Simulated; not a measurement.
# Single-point calculation of Si

The run: single-point calculation of Si (P6₃/mmc, 4 atoms in the cell). Method and program: DFT PBE, scalar-relativistic, plane waves, PAW, no spin polarisation.

The structure derives from a Materials Project entry. It belongs to a series of runs on one base structure; here: band edges sought over the zone. Figures and captions count atoms from 1; the log counts them from 0 in places.

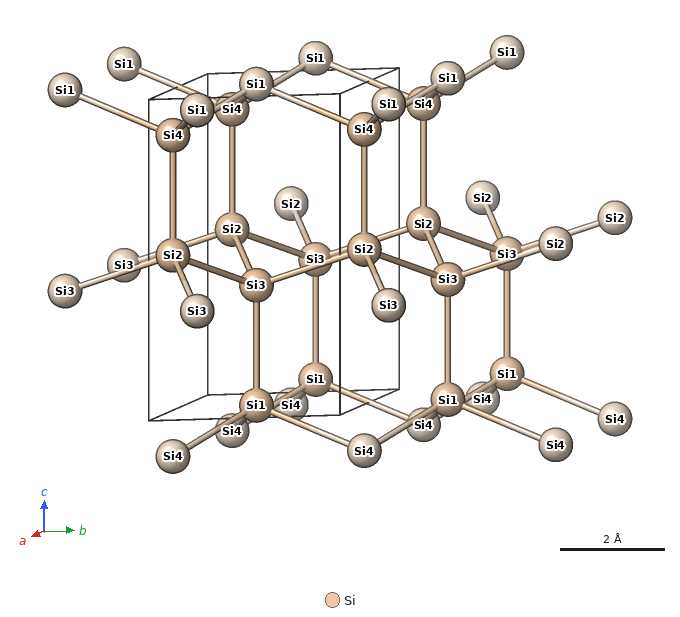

*The structure as given in the input (ball-and-stick view of the cell of the calculation, repeated 2 × 2 × 1, seen slightly off an axis; neighbours outside the cell are drawn fainter; atoms are numbered from 1 in the order of the input).*

Input file:
```yaml
crystal:
  lattice:
    - [3.7970352447, 0.0, 0.0]
    - [-1.8985176224, 3.288328981, 0.0]
    - [0.0, 0.0, 6.2834134159]
  atoms:
    - { symbol: Si, position: [0.3333333333, 0.6666666667, 0.0631276881] }
    - { symbol: Si, position: [0.6666666667, 0.3333333333, 0.5631276881] }
    - { symbol: Si, position: [0.3333333333, 0.6666666667, 0.4368723119] }
    - { symbol: Si, position: [0.6666666667, 0.3333333333, 0.9368723119] }
basis:
  ecutwfc: 420
kpoints:
  mp_grid: { grid: [12, 12, 6] }
  band_path: { path: [VBM, CBM], npoints: 2 }
hamiltonian:
  xc: pbe
scf:
  occupations: { method: gaussian, width: 0.02 }
output:
  forces: true
  stress: true
  eigenvalues: true
checkpoint:
  read: start.run
  write: ck
  compress: false
  write_wavefunctions: false
  write_every: 100000
```

Run on 1 thread of AMD EPYC (Zen 4), 32 GiB of memory available, shared host.

Launched with:
```bash
dft run input.yaml --threads 1 --pin off --max-ram 2560MiB --backend cpu --events-out ev --progress --plain --runs-dir out
```

What the program printed:
```
Engine: dft, x86_64-unknown-linux-gnu
Pseudopotentials: kind: paw
Pseudopotential: Si, paw, valence charge 4, recommended cutoff 420 eV (normal), Si.paw
Functional definition: PBE
  parameter kappa = 0.804
  parameter beta = 0.06672455060314922
  exchange = pbe_x(kappa = kappa, mu = beta*pi^2/3)
  correlation = pbe_c(beta = beta)
Crystal: 4 atoms, lattice volume = 78.454 Å³
Basis set: ecut = 420 eV, 1521 PW (Γ), exchange–correlation on 54×54×90 points (8 copies of the dense FFT grid, shifted against one another)
Bands: 12, of which v1, the nominal top of the filled ones, is band 8 counted from 1 (7 counted from 0)
Symmetry: 24 space group operations
Space group: P63/mmc (ITA 194), of the structure as read, at distance tolerance 4.3e-5 Å
k-points: 76 of 864
Non-local potential: Si, projectors of the file, l = 0: 2, l = 1: 2, l = 2: 2
PAW form: soft (Blöchl's): semilocal exchange-correlation on the pseudo side does not see the compensation charge
PAW one-centre angular grid: Si, 110 points (default); XC on 64 Gauss nodes
Initial density: read from a saved state, or passed on in memory by an earlier SCF of this step, an earlier step, the calling program or the single point that the run made first
Initial wavefunctions: pseudopotential atomic-orbital guess
Functional: x = pbe(κ = 0.804, μ = 0.2195149727645171), c = pbe(β = 0.06672455060314922)
iter 1 solved again at ethr=5.60e-8 eV; its pass at ethr=3.10e-3 eV (dr2=8.96e-6 eV) is discarded
SCF iter   1: F=—  HF=-2543.156134 eV  |F-HF|=—  |Δ(HF+E_count)|=         —  Δρ=2.50e-7  dr2=5.34e-11  ethr=5.60e-8  ⟨swp⟩=3.0  Hψ=9510  notcnv=0
eigensolver tolerance schedule: the retry pair's looser diagonalisation over-reported the residual by 167646.57 of it (diagonalisation noise at an unbounded share of the residual, at the tolerance the schedule requests for it); recorded, not acted on — ethr = c·dr2/N_el stays at c = 1.0e-1
preconditioner: auto → none  [insulator: Δε(μ)=0.362 eV  Ē_g=7.950 eV  σ=0.020 eV  W_gap=1.00  n_scr=10 (ndim 8)  ℏωp=16.8 eV  f_vac=0.000  D(μ)=0.00/eV (n_scr^D=0)  ε∞_Penn≈5.4]
SCF iter   2: F=-2543.156134 eV  HF=-2543.156134 eV  |F-HF|=4.55e-13  |Δ(HF+E_count)|=   7.87e-9  Δρ=8.34e-8  dr2=3.52e-12  ethr=1.00e-12  ⟨swp⟩=5.3  Hψ=4081  notcnv=0
SCF 1 converged in 2 iterations: F = -2543.156134 eV  dr2 = 3.52e-12
  greatest PAW one-centre occupation: 0.635 electrons in one spin orbital (limit 2), on the Si atom at site 3 (counted from 0), in its partial waves of l = 0
NSCF: frozen V_eff on 28 k-points
NSCF: frozen V_eff on 28 k-points
NSCF: frozen V_eff on 28 k-points
NSCF: frozen V_eff on 28 k-points
NSCF: frozen V_eff on 9 k-points
NSCF: frozen V_eff on 8 k-points
NSCF: frozen V_eff on 8 k-points
NSCF: frozen V_eff on 8 k-points
NSCF: frozen V_eff on 5 k-points
NSCF: frozen V_eff on 3 k-points
SCF converged after 2 iterations
Free energy (F): -2543.156134 eV
Harris-Foulkes:  -2543.156134 eV  (|F-HF|=4.55e-13)
Internal energy: -2543.156134 eV  (E = F + TS)
E sigma→0 (E₀):  -2543.156134 eV
Fermi energy:    6.899613 eV
--- Per-component energies (eV) ---
  E_band       = 21.165819
  E_kinetic    = 163.064974
  E_local      = -108.219856  (includes V_loc(G=0)·N_el)
  E_nonlocal   = 104.547472
  E_hartree    = 29.901171
  E_xc         = -221.470391
  E_vxc        = -187.919539  (∫ρ·V_xc dr)
  E_paw        = -2051.382717  (= ΣΔE_a)
  E_vpaw       = -10.109584  (= ΣTr[D̂ρ^β])
  E_aug_tail   = 0.000023  (compensation charges beyond the density's cutoff)
  E_ewald      = -459.596810
  E_smearing   = -0.000000  (= −TS)
  E_closure    = 0.000000  (closes the sum)
  Σ components = -2543.156134   (vs F -2543.156134, Δ=0.00e0)
--- Forces (eV/Å), atoms counted from 1 ---
  atom   1  Si    -0.00000000     0.00000000    -0.00033450
  atom   2  Si     0.00000000    -0.00000000    -0.00033450
  atom   3  Si    -0.00000000     0.00000000     0.00033450
  atom   4  Si     0.00000000    -0.00000000     0.00033450
  max |Σ_I F_I| component: 4.16e-17 eV/Å
--- Stress (GPa, compression-positive) ---
        4.034774      -0.000000       0.000000
        0.000000       4.034774       0.000000
        0.000000       0.000000       3.968872
  P = ⅓ Tr σ = 4.0128 GPa (40.128 kbar)
--- Band table (eV; the first three rows and the last of 76) ---
  k-point 0: bands = ["-5.6718", "-3.3288", "-0.6420", "5.1643", "5.1643", "6.3376", "6.7186", "6.7186", "7.8255", "8.7031", "8.7031", "9.0713"]
  k-point 1: bands = ["-5.5802", "-3.6637", "-0.1354", "5.2353", "5.2353", "5.4797", "6.5464", "6.5464", "7.9165", "8.8555", "8.8555", "9.3758"]
  k-point 2: bands = ["-5.3082", "-4.2868", "0.9977", "3.9573", "5.4430", "5.4430", "6.1681", "6.1681", "8.1834", "9.0977", "9.2187", "9.2187"]
  k-point 75: bands = ["-2.1370", "-2.1370", "-0.8005", "-0.8005", "2.1045", "2.1045", "4.6664", "4.6664", "8.2746", "8.2746", "10.2869", "10.2869"]
```

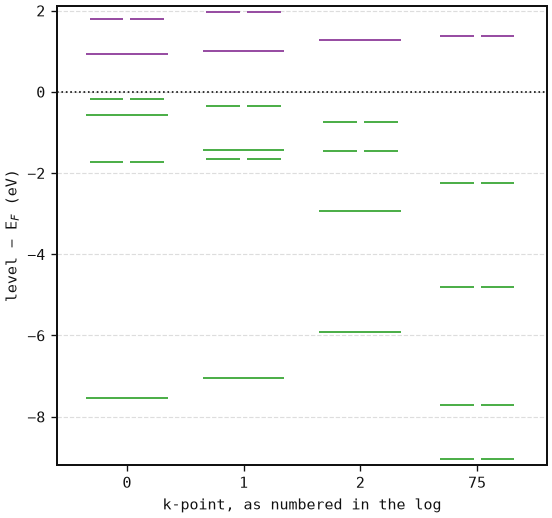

*Kohn–Sham levels near the Fermi level (dotted) at the few k-points that the log prints; levels within 0.02 eV of each other stand side by side.*

Among these points the highest filled and lowest empty levels are 1.11 eV apart; the gap on the full mesh, 0.36 eV, has an edge at a point that isn't printed.

Key numbers:

| quantity | value |
| --- | --- |
| outcome | converged |
| space group (tolerance 0.01 Å) | P6₃/mmc (194) |
| electrons treated | 16 |
| free energy | −2543.1561 eV |
| Fermi energy | 6.900 eV |
| gap on the k-point mesh | 0.36 eV |
| gap on the band path | 0.36 eV |
| pressure | 4.01 GPa |
| largest force (length of the vector) | under 0.001 eV/Å |
| wall time | 3.3 s |
| peak memory | 0.41 GiB |
